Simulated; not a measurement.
# AlIn2N3: vacancy-rich cells

Aim: for AlIn2N3, follow energy, volume and gap as vacancies are made.

Method: DFT PBE, scalar-relativistic, plane waves, PAW.

2 further runs of the same task are left out: 2 set aside as unsound or not needed. Runs told in other sessions of the task aren't counted.

## (1) Starting point

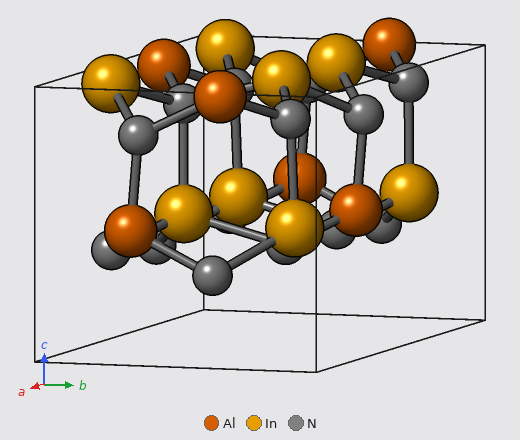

Start, viewed slightly off an axis; aluminium orange, indium amber, nitrogen grey. The cell drawn here is the conventional one.

Structure file:

```cif
data_structure
_symmetry_space_group_name_H-M 'Cmc2_1'
_symmetry_Int_Tables_number 36
_cell_length_a 10.2907
_cell_length_b 5.9228
_cell_length_c 5.5002
_cell_angle_alpha 90.000
_cell_angle_beta 90.000
_cell_angle_gamma 90.000
_cell_volume 335.23
loop_
_atom_site_label
_atom_site_type_symbol
_atom_site_symmetry_multiplicity
_atom_site_Wyckoff_symbol
_atom_site_fract_x
_atom_site_fract_y
_atom_site_fract_z
_atom_site_occupancy
Al1 Al 4 a 0.00000 0.65886 0.48922 1
In1 In 8 b 0.66189 0.67352 0.48725 1
N1 N 8 b 0.65107 0.68186 0.88539 1
N2 N 4 a 0.00000 0.63171 0.83750 1
```

It goes back to an entry of the Materials Project, which need not be the stable form.

It is the result of an earlier relaxation at this level (volume 13.97 Å³/atom; gap on the mesh: 0.88 eV).

Reference energy of this cell: -25774.8047 eV (12 atoms, 6×6×6 mesh, zero smearing).

## (2) Next cell: 1 of 4 Al atoms taken out at random

From a supercell with 4 Al sites, 1 are emptied at random; the cell stays neutral and all atoms are shaken by 0.02 Å.

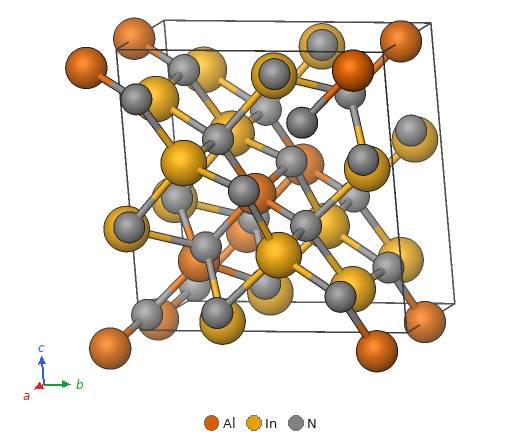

The cell before any run, seen slightly off an axis (aluminium orange, indium amber, nitrogen grey). 2×1×1 cells are drawn; atoms on the faces stand again on the opposite ones.

## (3) Relaxing on a coarse mesh

Cell and atoms move without symmetry, on a coarse mesh with loose thresholds.

File input.yaml:

```yaml
crystal:
  lattice:
    - [0.0, 5.9227685382, 0.0]
    - [5.1453312758, 2.9613842691, -5.5002130701]
    - [-5.1453312758, 2.9613842691, -5.5002130701]
  atoms:
    - { symbol: Al, position: [0.1465552121, 0.5032620082, 0.5053686257] }
    - { symbol: Al, position: [0.6531685928, 0.005312049, 0.0024983498] }
    - { symbol: Al, position: [0.0763339249, 0.2575391683, 0.2568805289] }
    - { symbol: In, position: [0.665318741, 0.6695414158, 0.3431006997] }
    - { symbol: In, position: [0.1770657052, 0.1668558, 0.8434827144] }
    - { symbol: In, position: [0.6693203655, 0.3433468805, 0.6685043176] }
    - { symbol: In, position: [0.1659663458, 0.8418213953, 0.1709290415] }
    - { symbol: In, position: [0.068545813, 0.5969520465, 0.9198806355] }
    - { symbol: In, position: [0.5746554715, 0.0902911173, 0.4211542711] }
    - { symbol: In, position: [0.0696054997, 0.9162850885, 0.5918200006] }
    - { symbol: In, position: [0.573217489, 0.4201334071, 0.0944693054] }
    - { symbol: "N", position: [0.3721613897, 0.9617720965, 0.6549705671] }
    - { symbol: "N", position: [0.8659078154, 0.4586709573, 0.1557386645] }
    - { symbol: "N", position: [0.3747776287, 0.656382126, 0.9576628278] }
    - { symbol: "N", position: [0.8703032511, 0.156459191, 0.4585315475] }
    - { symbol: "N", position: [0.264286578, 0.4030646389, 0.712184619] }
    - { symbol: "N", position: [0.7615676701, 0.9061502544, 0.2069653199] }
    - { symbol: "N", position: [0.2629176236, 0.7056210265, 0.4059879309] }
    - { symbol: "N", position: [0.7621401242, 0.2035871741, 0.9039969268] }
    - { symbol: "N", position: [0.8057102393, 0.8265532259, 0.8310581433] }
    - { symbol: "N", position: [0.3032641647, 0.3305199845, 0.3303046246] }
    - { symbol: "N", position: [0.78439518, 0.5817006211, 0.5834514667] }
    - { symbol: "N", position: [0.2846322138, 0.0848233572, 0.0851044002] }
  symmetry: { detect: false }
basis:
  ecutwfc: 420
kpoints:
  mp_grid: { grid: [3, 2, 2], shift: [0.0, 0.5, 0.5] }
hamiltonian:
  xc: pbe
scf:
  occupations: { method: gaussian, width: 0.1 }
  lower_state_search: "off"
output:
  forces: true
  stress: true
  eigenvalues: true
relax:
  adjacent_minimum: "off"
  f_tol: 0.04
  max_steps: 50
  cell: { stress_tol: 0.3 }
```

On the command line:

```
> dft run input.yaml --threads 4 --pin off --max-ram 9216MiB --backend cpu --events-out ev --progress --plain --runs-dir out
```

Log, shortened:

```text
Warning: RAYON_NUM_THREADS=4 ignored (pool sized by the plan → 4); use --threads N
[...]
Pseudopotentials: kind: paw
Pseudopotential: Al, paw, valence charge 3, recommended cutoff 420 eV (normal), Al.paw
Pseudopotential: In, paw, valence charge 13, recommended cutoff 420 eV (normal), In.paw
Pseudopotential: N, paw, valence charge 5, recommended cutoff 420 eV (normal), N.paw
Functional definition: PBE
[...]
Crystal: 23 atoms, lattice volume = 335.234 Å³
Basis set: ecut = 420 eV, 6547 PW (Γ), exchange–correlation on 80×120×120 points (8 copies of the dense FFT grid, shifted against one another)
Bands: 110, of which v1, the nominal top of the filled ones, is band 87 counted from 1 (86 counted from 0)
[...]
relax step   3: F+E_penalty+E_count = -51002.40153358 eV  Δ(F+E_penalty+E_count) = -1.455e-1 eV  max|allowed force component| = 1.745e-1 eV/Å  Δτ_max = 0.1482 Å  P = -0.006 GPa  Ω = 342.938 Å³  energy of the carried Pulay correction = -1.856e-2 eV  (10 SCF iters, dr2 threshold 2.30e-6 eV, accepted)
[...]
relax step   4: F+E_penalty+E_count = -51002.40900578 eV  Δ(F+E_penalty+E_count) = -7.472e-3 eV  max|allowed force component| = 7.668e-2 eV/Å  Δτ_max = 0.0708 Å  P = +0.005 GPa  Ω = 343.632 Å³  energy of the carried Pulay correction = -2.021e-2 eV  (9 SCF iters, dr2 threshold 1.90e-6 eV, accepted)
[...]
SCF iter   5: F=—  HF=-51002.410153 eV  |F-HF|=—  |Δ(HF+E_count)|=   2.70e-4  Δρ=4.36e-5  dr2=1.02e-5  ethr=5.83e-8  ⟨swp⟩=1.3  Hψ=662  notcnv=0
```

(Continued in part 2 of 4.)

Cost: 4 of the runs behind this (inputs of 23 atoms) took 65 s to 2.7 min of wall time each, on 4 threads of Arm Neoverse V1. Of these: PBE cell relaxation (2 runs), 65 to 68 s each; PBE single point, 2.7 min. This isn't a like-for-like benchmark. The hosts were shared with other jobs. The program was a development build.
